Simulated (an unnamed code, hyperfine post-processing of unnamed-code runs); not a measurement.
# Fermi-contact shifts in Na3FeP2O8, part 2 of 2

Wanted: contact shifts and dipolar anisotropies of 31P, 23Na and 17O in paramagnetic Na3FeP2O8 at 340 K.

DFT, PBEsol+U, plane-wave PAW, default files, collinear spin, scalar-relativistic.

So far: Set-up; Saturated spin state.

## 3. One ion reversed at a time

Above the ordering point the moments are not free: their couplings set the Weiss constant, which scales every shift. Reversing one ion measures these couplings, and shows at once how much of each shift that ion sends.

The input, input.yaml:

```yaml
crystal:
  lattice:
    - [4.601127, -2.543967, 0.0]
    - [4.601127, 2.543967, 0.0]
    - [-0.494938, 0.0, 14.065337]
  atoms:
    - { symbol: Fe, position: [0.0, 0.0, 0.5], spin: -4.0 }
    - { symbol: Fe, position: [0.0, 0.0, 0.0], spin: 4.0 }
    - { symbol: P, position: [0.6483081615, 0.6876931269, 0.3884511288] }
    - { symbol: P, position: [0.6876931269, 0.6483081615, 0.8884511288] }
    - { symbol: P, position: [0.3123068731, 0.3516918385, 0.1115488712] }
    - { symbol: P, position: [0.3516918385, 0.3123068731, 0.6115488712] }
    - { symbol: Na, position: [0.290518812, 0.3710214215, 0.3659397256] }
    - { symbol: Na, position: [0.6289785785, 0.709481188, 0.1340602744] }
    - { symbol: Na, position: [0.3710214215, 0.290518812, 0.8659397256] }
    - { symbol: Na, position: [0.709481188, 0.6289785785, 0.6340602744] }
    - { symbol: Na, position: [0.9495146679, 0.0504853321, 0.25] }
    - { symbol: Na, position: [0.0504853321, 0.9495146679, 0.75] }
    - { symbol: O, position: [0.7787627085, 0.5515981756, 0.2913252616] }
    - { symbol: O, position: [0.4484018244, 0.2212372915, 0.2086747384] }
    - { symbol: O, position: [0.2212372915, 0.4484018244, 0.7086747384] }
    - { symbol: O, position: [0.5515981756, 0.7787627085, 0.7913252616] }
    - { symbol: O, position: [0.4363337969, 0.7821335586, 0.9635286064] }
    - { symbol: O, position: [0.2178664414, 0.5636662031, 0.5364713936] }
    - { symbol: O, position: [0.5636662031, 0.2178664414, 0.0364713936] }
    - { symbol: O, position: [0.7821335586, 0.4363337969, 0.4635286064] }
    - { symbol: O, position: [0.8535972671, 0.2963220682, 0.8858635594] }
    - { symbol: O, position: [0.7036779318, 0.1464027329, 0.6141364406] }
    - { symbol: O, position: [0.1464027329, 0.7036779318, 0.1141364406] }
    - { symbol: O, position: [0.2963220682, 0.8535972671, 0.3858635594] }
    - { symbol: O, position: [0.9285996068, 0.7283191124, 0.9161135978] }
    - { symbol: O, position: [0.2716808876, 0.0714003932, 0.5838864022] }
    - { symbol: O, position: [0.0714003932, 0.2716808876, 0.0838864022] }
    - { symbol: O, position: [0.7283191124, 0.9285996068, 0.4161135978] }
magnetization:
  spin_polarized: true
kpoints:
  mp_grid: { grid: [5, 5, 2] }
scf:
  lower_state_search: "off"
  occupations: { method: fermi_dirac, width: 0.02 }
hamiltonian:
  xc: pbesol
  hubbard: [{ species: Fe, l: d, u_eff: 4 }]
output:
  efg:
    contact_densities: true
    quadrupole_moments_barn: { Na: 0.104, O: -0.02558 }
  forces: false
```

Started as:

```bash
> dft run input.yaml --threads 8 --pin off --max-ram 16384MiB --backend cpu --events-out ev --progress --plain --runs-dir out
```

The program printed:

```text
[a pick of lines, long numbers rounded; other set-up, energy and force rows are left out]
[...]
atom   1  Fe V_zz =    -2.442926   η = 0.9274   by run symmetry: allowed
[...]
atom   2  Fe V_zz =    -2.442931   η = 0.9275   by run symmetry: allowed
[...]
atom   3  P  V_zz =    -2.027989   η = 0.1312   by run symmetry: allowed
[...]
atom   4  P  V_zz =    -2.027978   η = 0.1312   by run symmetry: allowed
[...]
atom   5  P  V_zz =    -2.027978   η = 0.1312   by run symmetry: allowed
[...]
atom   6  P  V_zz =    -2.027989   η = 0.1312   by run symmetry: allowed
[...]
atom   7  Na V_zz =    +0.883135   η = 0.7755   by run symmetry: allowed   C_q = +2.2208 MHz
[...]
atom   8  Na V_zz =    +0.883136   η = 0.7755   by run symmetry: allowed   C_q = +2.2208 MHz
[...]
atom   9  Na V_zz =    +0.883136   η = 0.7755   by run symmetry: allowed   C_q = +2.2208 MHz
[...]
atom  14  O  V_zz =    +7.808287   η = 0.1469   by run symmetry: allowed   C_q = -4.8296 MHz
[...]
atom  15  O  V_zz =    +7.808248   η = 0.1469   by run symmetry: allowed   C_q = -4.8296 MHz
[...]
atom  16  O  V_zz =    +7.808287   η = 0.1469   by run symmetry: allowed   C_q = -4.8296 MHz
[...]
atom  17  O  V_zz =   +10.033050   η = 0.1395   by run symmetry: allowed   C_q = -6.2057 MHz
[...]
atom  18  O  V_zz =   +10.032975   η = 0.1395   by run symmetry: allowed   C_q = -6.2056 MHz
[...]
atom  19  O  V_zz =   +10.033050   η = 0.1395   by run symmetry: allowed   C_q = -6.2057 MHz
[...]
atom  20  O  V_zz =   +10.032975   η = 0.1395   by run symmetry: allowed   C_q = -6.2056 MHz
[...]
atom  25  O  V_zz =    +9.658115   η = 0.2115   by run symmetry: allowed   C_q = -5.9738 MHz
[...]
atom  26  O  V_zz =    +9.658037   η = 0.2115   by run symmetry: allowed   C_q = -5.9737 MHz
[...]
atom  27  O  V_zz =    +9.658115   η = 0.2115   by run symmetry: allowed   C_q = -5.9738 MHz
[...]
atom  28  O  V_zz =    +9.658037   η = 0.2115   by run symmetry: allowed   C_q = -5.9737 MHz
[...]
Occupation matrices written to <dir>
```

Run time: 9.1 s. Hardware: 8 threads of AMD EPYC 9R45, shared host; peak memory 3.3 GiB.

The parallel state has -29701.6846 eV at zero smearing. Each flip reverses one ion with all its periodic images. It gives an energy and, by half the change of the contact field, the share of that set of ions in each shift at 340 K (ppm; atoms of one site can get unlike shares):

```csv
atom reversed,energy (eV),change (meV),P,Na(1),Na(2),O(1),O(2),O(3),O(4)
Fe1,-29701.6846,-0.1,15 / 11700,7.7 / 372,245,101 / 916,4.4 / 29600,2.1 / 20600,5.7 / 26000
```

In mean-field theory Θ = ΔE (S + 1) / (6 S k_B): Θ = 0 K. Couplings between an ion and its own images are missing, and in this cell images lie no farther than 1.2 times the shortest distance between magnetic ions, so couplings that may matter are lost and this Θ is not relied on. Θ = 0 is used for the shifts.

## 4. Other levels of theory

Spin transfer to the ligands hangs on how far the functional delocalises the open shell, so other levels show how much the fields depend on it.

Contact fields (T) with all moments parallel; times on 8 threads of AMD EPYC 9R45, shared host. Each level takes the cutoff that its files ask for.

```csv
level,moment (μB),time,P,Na(1),Na(2),O(1),O(2),O(3)
PBEsol +U Fe 4 eV,10.00,9.3 s,2.54,0.0824,0.106,0.220,6.43,4.47
r2SCAN,10.00,14 s,2.65,0.0409,0.0819,0.325,7.97,5.68
PBEsol +U Fe 5.3 eV,10.00,6 s,2.44,0.0785,0.0992,0.206,6.11,4.26
```

## 5. From fields to shifts

The shift is δ = B · g μB (S + 1) / (3 k_B (T − Θ)) with g = 2; at 340 K and Θ = 0 K one tesla gives 4610 ppm. The anisotropy is a sum over point dipoles on the Fe ions, scaled alike; on atoms bound to Fe, spin in their own p shell adds an anisotropy that this leaves out.

```csv
site,nucleus,δ_iso (ppm),reduced anisotropy (ppm),asymmetry
P,31P,11700,-524,0.52
Na(1),23Na,380,295,0.12
Na(2),23Na,490,1810,0.02
O(1),17O,1020,723,0.40
O(2),17O,29700,5300,0.26
O(3),17O,20600,4220,0.03
O(4),17O,26000,5050,0.03
```

The reduced anisotropy is δ_zz − δ_iso, with zz the principal value farthest from δ_iso. The Weiss constant adds its own doubt: exchange couplings from semilocal functionals with a U can miss even their sign, and a Θ lower by 100 K would lower every shift by 23 %.

31P MAS at 11.7 T (201.8 MHz), 40 kHz, 340 K; contact and dipolar shift alone, no orbital or quadrupolar part; lines under 1.5 % of the strongest are left out. NMR lines, with heights relative to the strongest:

```csv
position (ppm),label,intensity
11108.2,P -3,6.7
11306.4,P -2,29
11504.5,P -1,50
11702.7,P centre,100
11900.9,P +1,88
12099.1,P +2,17
12297.2,P +3,3.5
```

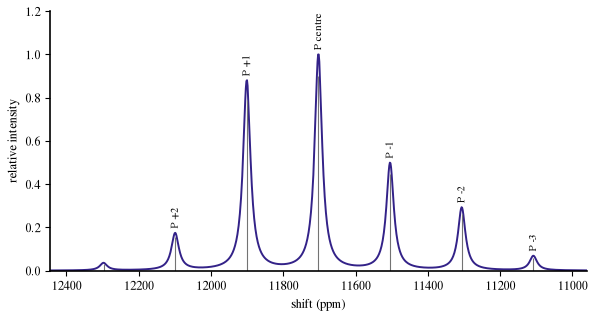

The NMR spectrum, broadened with Lorentzians of width 25 ppm; bars mark the lines.

23Na MAS at 11.7 T (131.8 MHz), 40 kHz, 340 K; contact and dipolar shift alone, no orbital or quadrupolar part; lines under 1.5 % of the strongest are left out. NMR lines, with heights relative to the strongest:

```csv
position (ppm),label,intensity
-420.0,Na(2) -3,6.7
-116.6,Na(2) -2,15
76.4,Na(1) -1,7.6
186.8,Na(2) -1,9.1
379.7,Na(1) centre,100
490.2,Na(2) centre,5.3
683.1,Na(1) +1,5.7
793.6,Na(2) +1,2.4
1096.9,Na(2) +2,5.7
1400.3,Na(2) +3,3.9
1703.7,Na(2) +4,4.6
2007.1,Na(2) +5,2.3
```

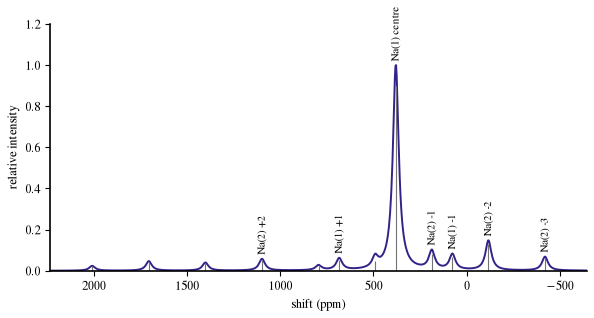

The NMR spectrum, broadened with Lorentzians of width 38 ppm; bars mark the lines.

## 6. Outcome

| Property | Result |
| --- | --- |
| spin of Fe | 2.50 |
| Weiss constant, mean field (rough, not used) | 0 K |
| 31P contact shift at 340 K, Θ = 0 K | 11700 ppm |
| 23Na contact shift at 340 K, Θ = 0 K | 380, 490 ppm |
| 17O contact shift at 340 K, Θ = 0 K | 1020, 29700, 20600, 26000 ppm |

At 340 K the Fe moments shift 31P on P by 11700 ppm, 23Na on Na(1) by 380 ppm, 23Na on Na(2) by 490 ppm, 17O on O(1) by 1020 ppm, 17O on O(2) by 29700 ppm and 17O on O(3) by 20600 ppm, scaled with a pure Curie law. No measured Weiss constant is at hand, and the one from single flips is too rough to scale with, so the shifts are given for a pure Curie law; each 30 K of Θ would move them by about 9 %. Over the levels shown that keep the moment, the field at P runs from 2.44 T (PBEsol +U Fe 5.3 eV) to 2.65 T (r2SCAN). 1 further run of this session (trial settings, or flips that did not finish) is not shown. All this holds only well above the ordering temperature and the strongest exchange, neither of which is computed. The orbital (chemical) shift and the pseudocontact shift from g anisotropy are not included. For anions bound to the magnetic ion the point-dipole anisotropy lacks the spin in their own p orbitals, and their lines are broad and relax fast. On O(1) total and valence fields differ by over a quarter of the total (by up to 1.4 times the total); that core part hangs on the functional and on the program's treatment of the cores, and where it exceeds the total neither size nor sign of the shift is settled. The dipole sum is for a spherical crystallite; bulk susceptibility, which broadens real lines, and quadrupolar couplings are left out.

[Logs are printed without paths, hosts, clocks, repeated set-up lines and the standing remarks that a program may print on its own settings, such as how far it seeks lower states.]

[Hosts, paths, dates, database ids (printed as entryN), source tags and the programs' standing remarks are cut or masked in the printed files.]
